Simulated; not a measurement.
## Zr3SiO: geometry relaxation (part 1 of 2)

The run: geometry relaxation of Zr3SiO (Cm, 10 atoms in the cell). Method and program: DFT PBE, scalar-relativistic, plane waves, PAW, no spin polarisation.

The structure was made by a generator, so it may or may not be a known phase. Figures and captions count atoms from 1; the log counts them from 0 in places.

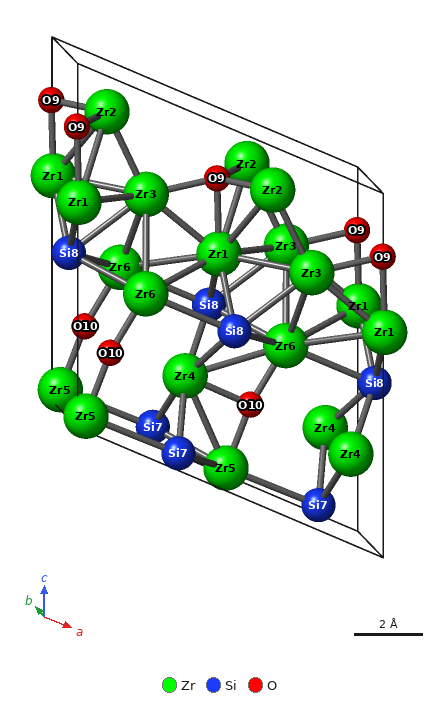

Fig. 1: The input geometry (ball-and-stick view of the cell 2 times as large as that of the calculation, set on its symmetry axes, seen slightly off an axis; atoms are numbered from 1 in the order of the input).

### Input file
```yaml
crystal:
  lattice:
    - [5.1493203773, -1.8252015518, 0.0]
    - [5.1493203773, 1.8252015518, 0.0]
    - [-4.7623011852, 0.0, 10.0455233984]
  atoms:
    - { symbol: Zr, position: [0.9957191375, 0.9957191375, 0.3794468936] }
    - { symbol: Zr, position: [0.3621404588, 0.3621404588, 0.1197160207] }
    - { symbol: Zr, position: [0.2337538696, 0.2337538696, 0.3007516546] }
    - { symbol: Zr, position: [0.1063216588, 0.1063216588, 0.7534845385] }
    - { symbol: Zr, position: [0.972779209, 0.972779209, 0.9586699137] }
    - { symbol: Zr, position: [0.777147597, 0.777147597, 0.5528933745] }
    - { symbol: Si, position: [0.670345979, 0.670345979, 0.9526492102] }
    - { symbol: Si, position: [0.4867527595, 0.4867527595, 0.5518762114] }
    - { symbol: O, position: [0.0023568757, 0.0023568757, 0.1742050068] }
    - { symbol: O, position: [0.8932919841, 0.8932919841, 0.756307176] }
basis:
  ecutwfc: 420
kpoints:
  mp_grid: { grid: [6, 6, 2] }
hamiltonian:
  xc: pbe
scf:
  occupations: { method: gaussian, width: 0.1 }
  lower_state_search: "off"
output:
  forces: true
  stress: true
  eigenvalues: true
relax:
  adjacent_minimum: "off"
  f_tol: 0.04
  max_steps: 70
  cell: { stress_tol: 0.4 }
```

Run as:
```bash
dft run input.yaml --threads 1 --pin off --max-ram 2560MiB --backend cpu --events-out ev --progress --plain --runs-dir out
```

### What the program printed
```
Engine: dft, aarch64-unknown-linux-gnu
Pseudopotentials: kind: paw
Pseudopotential: Zr, paw, valence charge 12, recommended cutoff 420 eV (normal), Zr.paw
Pseudopotential: Si, paw, valence charge 4, recommended cutoff 420 eV (normal), Si.paw
Pseudopotential: O, paw, valence charge 6, recommended cutoff 420 eV (normal), O.paw
Functional definition: PBE
  parameter kappa = 0.804
  parameter beta = 0.06672455060314922
  exchange = pbe_x(kappa = kappa, mu = beta*pi^2/3)
  correlation = pbe_c(beta = beta)
Crystal: 10 atoms, lattice volume = 188.827 Å³
Basis set: ecut = 420 eV, 3673 PW (Γ), exchange–correlation on 80×80×150 points (8 copies of the dense FFT grid, shifted against one another)
Bands: 56, of which v1, the nominal top of the filled ones, is band 46 counted from 1 (45 counted from 0)
Symmetry: 2 space group operations
Space group: Cm (ITA 8), of the structure as read, at distance tolerance 5.7e-5 Å
k-points: 26 of 72 (time reversal used)
Non-local potential: Zr, projectors of the file, l = 0: 3, l = 1: 2, l = 2: 2, l = 3: 2
Non-local potential: Si, projectors of the file, l = 0: 2, l = 1: 2, l = 2: 2
Non-local potential: O, projectors of the file, l = 0: 2, l = 1: 2, l = 2: 1
PAW form: soft (Blöchl's): semilocal exchange-correlation on the pseudo side does not see the compensation charge
PAW one-centre angular grid: Zr, 590 points (default); XC on 64 Gauss nodes
PAW one-centre angular grid: Si, 110 points (default); XC on 64 Gauss nodes
PAW one-centre angular grid: O, 110 points (default); XC on 64 Gauss nodes
Initial density: superposition of atomic densities (neutral atoms: chi_scale 0, normalization atom), corrected by the library's trained network
Initial wavefunctions: pseudopotential atomic-orbital guess
Functional: x = pbe(κ = 0.804, μ = 0.2195149727645171), c = pbe(β = 0.06672455060314922)
SCF iter   1: F=—  HF=-27516.510293 eV  |F-HF|=—  |Δ(HF+E_count)|=         —  Δρ=7.32e-3  dr2=3.20e-1  ethr=1.77e-3  ⟨swp⟩=6.2  Hψ=6093  notcnv=0
preconditioner: auto → Kerker (q_TF=auto, 2.420 Å⁻¹)  [metal: Δε(μ)=0.009 eV  Ē_g=4.992 eV  σ=0.100 eV  W_gap=0.05  n_scr=44 (ndim 8)  ℏωp=17.1 eV  f_vac=0.000  D(μ)=6.26/eV (n_scr^D=46)]
SCF iter   2: F=—  HF=-27516.489085 eV  |F-HF|=—  |Δ(HF+E_count)|=   2.12e-2  Δρ=3.84e-3  dr2=5.14e-2  ethr=3.48e-4  ⟨swp⟩=1.1  Hψ=1692  notcnv=0
SCF iter   3: F=—  HF=-27516.484098 eV  |F-HF|=—  |Δ(HF+E_count)|=   4.99e-3  Δρ=1.69e-3  dr2=1.57e-2  ethr=5.59e-5  ⟨swp⟩=2.3  Hψ=1707  notcnv=0
SCF iter   4: F=—  HF=-27516.482350 eV  |F-HF|=—  |Δ(HF+E_count)|=   1.75e-3  Δρ=7.20e-4  dr2=2.20e-3  ethr=1.71e-5  ⟨swp⟩=2.0  Hψ=1938  notcnv=0
SCF iter   5: F=—  HF=-27516.482155 eV  |F-HF|=—  |Δ(HF+E_count)|=   1.94e-4  Δρ=3.11e-4  dr2=4.59e-4  ethr=2.39e-6  ⟨swp⟩=2.0  Hψ=1642  notcnv=0
SCF iter   6: F=—  HF=-27516.482130 eV  |F-HF|=—  |Δ(HF+E_count)|=   2.57e-5  Δρ=9.94e-5  dr2=6.11e-5  ethr=4.99e-7  ⟨swp⟩=2.0  Hψ=1761  notcnv=0
SCF iter   7: F=—  HF=-27516.482287 eV  |F-HF|=—  |Δ(HF+E_count)|=   1.57e-4  Δρ=7.21e-5  dr2=1.63e-5  ethr=6.64e-8  ⟨swp⟩=2.0  Hψ=1961  notcnv=0
SCF iter   8: F=—  HF=-27516.482286 eV  |F-HF|=—  |Δ(HF+E_count)|=   2.75e-7  Δρ=5.32e-5  dr2=4.55e-6  ethr=1.77e-8  ⟨swp⟩=2.0  Hψ=1917  notcnv=0
SCF iter   9: F=—  HF=-27516.482286 eV  |F-HF|=—  |Δ(HF+E_count)|=   5.44e-7  Δρ=1.16e-5  dr2=4.74e-7  ethr=4.94e-9  ⟨swp⟩=2.0  Hψ=1791  notcnv=0
SCF iter  10: F=-27516.482286 eV  HF=-27516.482286 eV  |F-HF|=1.35e-8  |Δ(HF+E_count)|=   7.13e-8  Δρ=3.61e-6  dr2=4.97e-8  ethr=1.09e-10  ⟨swp⟩=10.7  Hψ=5330  notcnv=0
SCF 1 converged in 10 iterations: F = -27516.482286 eV  dr2 = 4.97e-8
  greatest PAW one-centre occupation: 0.996 electrons in one spin orbital (limit 2), on the Zr atom at site 2 (counted from 0), in its partial waves of l = 0
relax step   1: F+E_penalty+E_count = -27516.48228580 eV  Δ(F+E_penalty+E_count) = +0.000e0 eV  max|allowed force component| = 7.921e-2 eV/Å  Δτ_max = 0.0000 Å  P = +0.001 GPa  Ω = 188.827 Å³  (10 SCF iters, dr2 threshold 1.00e-7 eV, accepted)
Crystal: 10 atoms, lattice volume = 188.932 Å³
Basis set: ecut = 420 eV, 3661 PW (Γ), exchange–correlation on 80×80×150 points (8 copies of the dense FFT grid, shifted against one another)
Initial density: handed on by an earlier stage of this run
Initial wavefunctions: those handed on with the density
iter 1 solved again at ethr=7.97e-5 eV; its pass at ethr=3.10e-3 eV (dr2=7.33e-2 eV) is discarded
SCF iter   1: F=—  HF=-27516.490020 eV  |F-HF|=—  |Δ(HF+E_count)|=         —  Δρ=3.54e-3  dr2=7.39e-2  ethr=7.97e-5  ⟨swp⟩=1.0  Hψ=6561  notcnv=0
preconditioner: auto → Kerker (q_TF=auto, 2.420 Å⁻¹)  [metal: Δε(μ)=0.008 eV  Ē_g=4.974 eV  σ=0.100 eV  W_gap=0.05  n_scr=40 (ndim 8)  ℏωp=17.1 eV  f_vac=0.000  D(μ)=6.48/eV (n_scr^D=48)]
SCF iter   2: F=—  HF=-27516.480764 eV  |F-HF|=—  |Δ(HF+E_count)|=   9.26e-3  Δρ=1.66e-3  dr2=1.19e-2  ethr=7.97e-5  ⟨swp⟩=1.9  Hψ=1560  notcnv=0
SCF iter   3: F=—  HF=-27516.478480 eV  |F-HF|=—  |Δ(HF+E_count)|=   2.28e-3  Δρ=5.66e-4  dr2=1.75e-3  ethr=1.30e-5  ⟨swp⟩=2.3  Hψ=1851  notcnv=0
SCF iter   4: F=—  HF=-27516.478124 eV  |F-HF|=—  |Δ(HF+E_count)|=   3.55e-4  Δρ=3.00e-4  dr2=1.55e-4  ethr=1.90e-6  ⟨swp⟩=2.0  Hψ=1991  notcnv=0
SCF iter   5: F=—  HF=-27516.478265 eV  |F-HF|=—  |Δ(HF+E_count)|=   1.41e-4  Δρ=1.21e-4  dr2=3.32e-5  ethr=1.69e-7  ⟨swp⟩=2.0  Hψ=1895  notcnv=0
SCF iter   6: F=—  HF=-27516.478261 eV  |F-HF|=—  |Δ(HF+E_count)|=   4.58e-6  Δρ=3.34e-5  dr2=3.83e-6  ethr=3.61e-8  ⟨swp⟩=2.0  Hψ=1750  notcnv=0
SCF iter   7: F=—  HF=-27516.478261 eV  |F-HF|=—  |Δ(HF+E_count)|=   1.26e-7  Δρ=1.67e-5  dr2=6.51e-7  ethr=4.16e-9  ⟨swp⟩=2.0  Hψ=2030  notcnv=0
SCF iter   8: F=-27516.478261 eV  HF=-27516.478261 eV  |F-HF|=5.79e-8  |Δ(HF+E_count)|=   3.06e-8  Δρ=7.11e-6  dr2=1.22e-7  ethr=4.26e-10  ⟨swp⟩=6.9  Hψ=5288  notcnv=0
SCF 2 converged in 8 iterations: F = -27516.478261 eV  dr2 = 1.22e-7
relax step   2: F+E_penalty+E_count = -27516.47826055 eV  Δ(F+E_penalty+E_count) = +4.025e-3 eV  max|allowed force component| = 1.887e-1 eV/Å  Δτ_max = 0.0361 Å  P = -0.170 GPa  Ω = 188.932 Å³  energy of the carried Pulay correction = -9.323e-5 eV  (8 SCF iters, dr2 threshold 3.92e-7 eV, rejected (line search))
Crystal: 10 atoms, lattice volume = 188.841 Å³
iter 1 solved again at ethr=2.59e-5 eV; its pass at ethr=3.10e-3 eV (dr2=2.38e-2 eV) is discarded
SCF iter   1: F=—  HF=-27516.488265 eV  |F-HF|=—  |Δ(HF+E_count)|=         —  Δρ=2.13e-3  dr2=2.42e-2  ethr=2.59e-5  ⟨swp⟩=1.7  Hψ=5470  notcnv=0
preconditioner: auto → Kerker (q_TF=auto, 2.420 Å⁻¹)  [metal: Δε(μ)=0.025 eV  Ē_g=4.969 eV  σ=0.100 eV  W_gap=0.14  n_scr=40 (ndim 8)  ℏωp=17.1 eV  f_vac=0.000  D(μ)=6.67/eV (n_scr^D=54)]
SCF iter   2: F=—  HF=-27516.485066 eV  |F-HF|=—  |Δ(HF+E_count)|=   3.20e-3  Δρ=1.03e-3  dr2=4.31e-3  ethr=2.59e-5  ⟨swp⟩=2.0  Hψ=1580  notcnv=0
SCF iter   3: F=—  HF=-27516.484190 eV  |F-HF|=—  |Δ(HF+E_count)|=   8.77e-4  Δρ=3.41e-4  dr2=5.92e-4  ethr=4.68e-6  ⟨swp⟩=2.1  Hψ=1765  notcnv=0
SCF iter   4: F=—  HF=-27516.484068 eV  |F-HF|=—  |Δ(HF+E_count)|=   1.21e-4  Δρ=1.95e-4  dr2=6.37e-5  ethr=6.43e-7  ⟨swp⟩=2.0  Hψ=2006  notcnv=0
SCF iter   5: F=—  HF=-27516.484023 eV  |F-HF|=—  |Δ(HF+E_count)|=   4.53e-5  Δρ=7.13e-5  dr2=1.21e-5  ethr=6.93e-8  ⟨swp⟩=2.0  Hψ=1887  notcnv=0
SCF iter   6: F=—  HF=-27516.484021 eV  |F-HF|=—  |Δ(HF+E_count)|=   1.70e-6  Δρ=2.04e-5  dr2=1.95e-6  ethr=1.31e-8  ⟨swp⟩=2.0  Hψ=1760  notcnv=0
SCF iter   7: F=—  HF=-27516.484213 eV  |F-HF|=—  |Δ(HF+E_count)|=   1.92e-4  Δρ=9.39e-6  dr2=3.03e-7  ethr=2.12e-9  ⟨swp⟩=2.0  Hψ=1919  notcnv=0
SCF iter   8: F=—  HF=-27516.484213 eV  |F-HF|=—  |Δ(HF+E_count)|=   3.89e-9  Δρ=6.52e-6  dr2=9.58e-8  ethr=3.29e-10  ⟨swp⟩=2.0  Hψ=2020  notcnv=0
SCF iter   9: F=—  HF=-27516.484213 eV  |F-HF|=—  |Δ(HF+E_count)|=   8.37e-9  Δρ=2.28e-6  dr2=2.55e-8  ethr=1.04e-10  ⟨swp⟩=2.0  Hψ=1917  notcnv=0
SCF iter  10: F=-27516.484213 eV  HF=-27516.484213 eV  |F-HF|=1.03e-9  |Δ(HF+E_count)|=  2.91e-10  Δρ=6.77e-7  dr2=2.39e-9  ethr=6.96e-12  ⟨swp⟩=3.5  Hψ=4965  notcnv=0
SCF 3 converged in 10 iterations: F = -27516.484213 eV  dr2 = 2.39e-9
relax step   3: F+E_penalty+E_count = -27516.48421279 eV  Δ(F+E_penalty+E_count) = -1.927e-3 eV  max|allowed force component| = 1.919e-2 eV/Å  Δτ_max = 0.0127 Å  P = -0.024 GPa  Ω = 188.841 Å³  energy of the carried Pulay correction = -1.240e-5 eV  (10 SCF iters, accepted)
Initial wavefunctions: pseudopotential atomic-orbital guess (no wavefunctions were taken with the density)
iter 1 solved again at ethr=1.49e-6 eV; its pass at ethr=3.10e-3 eV (dr2=1.37e-3 eV) is discarded
SCF iter   1: F=—  HF=-27516.484099 eV  |F-HF|=—  |Δ(HF+E_count)|=         —  Δρ=2.08e-5  dr2=4.21e-8  ethr=1.49e-6  ⟨swp⟩=3.0  Hψ=9048  notcnv=0
eigensolver tolerance schedule: the retry pair's looser diagonalisation over-reported the residual by 32512.79 of it (diagonalisation noise at an unbounded share of the residual, at the tolerance the schedule requests for it); recorded, not acted on — ethr = c·dr2/N_el stays at c = 1.0e-1
preconditioner: auto → Kerker (q_TF=auto, 2.420 Å⁻¹)  [metal: Δε(μ)=0.030 eV  Ē_g=4.971 eV  σ=0.100 eV  W_gap=0.17  n_scr=40 (ndim 8)  ℏωp=17.1 eV  f_vac=0.000  D(μ)=6.63/eV (n_scr^D=50)]
SCF iter   2: F=—  HF=-27516.484264 eV  |F-HF|=—  |Δ(HF+E_count)|=   1.64e-4  Δρ=1.06e-5  dr2=1.16e-8  ethr=4.58e-11  ⟨swp⟩=3.3  Hψ=3867  notcnv=0
SCF iter   3: F=-27516.484265 eV  HF=-27516.484265 eV  |F-HF|=1.09e-7  |Δ(HF+E_count)|=   9.98e-7  Δρ=3.39e-6  dr2=1.78e-9  ethr=6.96e-12  ⟨swp⟩=7.3  Hψ=4999  notcnv=0
SCF 4 converged in 3 iterations: F = -27516.484265 eV  dr2 = 1.78e-9
relax step   4: F+E_penalty+E_count = -27516.48426473 eV  Δ(F+E_penalty+E_count) = -5.193e-5 eV  max|allowed force component| = 1.917e-2 eV/Å  Δτ_max = 0.0000 Å  P = -0.024 GPa  Ω = 188.841 Å³  stress off target by 5.45e-2 GPa  SCF on the basis re-selected at this cell (its energy is not comparable with the rows above)  (3 SCF iters)
```

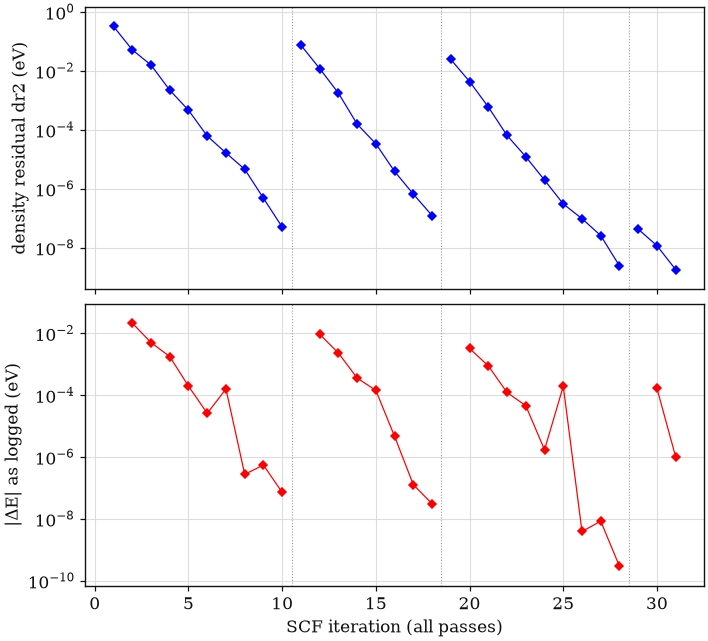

Fig. 2: Convergence of the self-consistent field: density residual dr2 and size of the energy change against the SCF iteration. The dotted lines part the SCF passes of the relaxation: geometry steps, rejected trials and re-solves on a re-selected basis. The passes take 10, 8, 10 and 3 iterations.

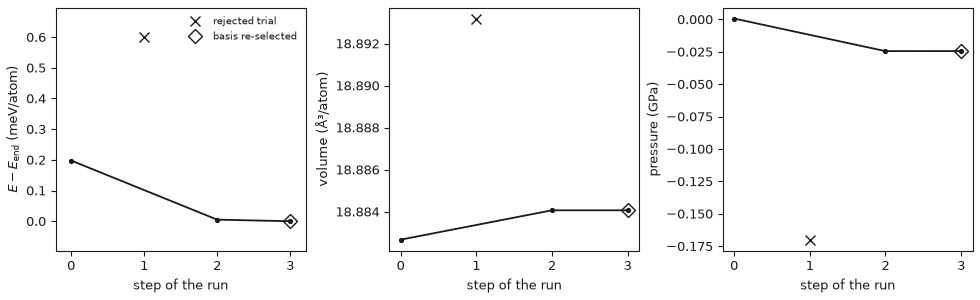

Fig. 3: Progress of the relaxation, step by step (the first geometry is step 0 here and step 1 in the log). After 2 geometry steps the energy has fallen by 0.2 meV per atom. The largest force component goes from 0.079 to 0.019 eV/Å. Pressure: 0.00 GPa at the start and −0.02 GPa at the end. The line search rejected the trial step at point 1 (counted from 0) and went back. Zr3 moves most relative to the cell: 0.013 Å. Largest moves by element: Zr 0.013 Å, Si 0.010 Å, O 0.009 Å. Distances before and after: Zr3–Zr6 3.212 → 3.222 Å, Zr1–Zr2 3.187 → 3.177 Å, Zr2–Zr3 2.842 → 2.833 Å, Zr6–Si8 2.986 → 2.993 Å. The space group stays Cm (No. 8). A last SCF at the same geometry on a re-selected plane-wave basis shifts the energy by next to nothing (0.0 meV per atom). (Atoms are counted from 1 in the order of the input.)

Cost: the PBE cell relaxation behind this (10 atoms in its input) took 2 min on one thread of Arm Neoverse V1, with a peak memory of 0.54 GiB. The host was shared, so the time is rough. The program was a development build.
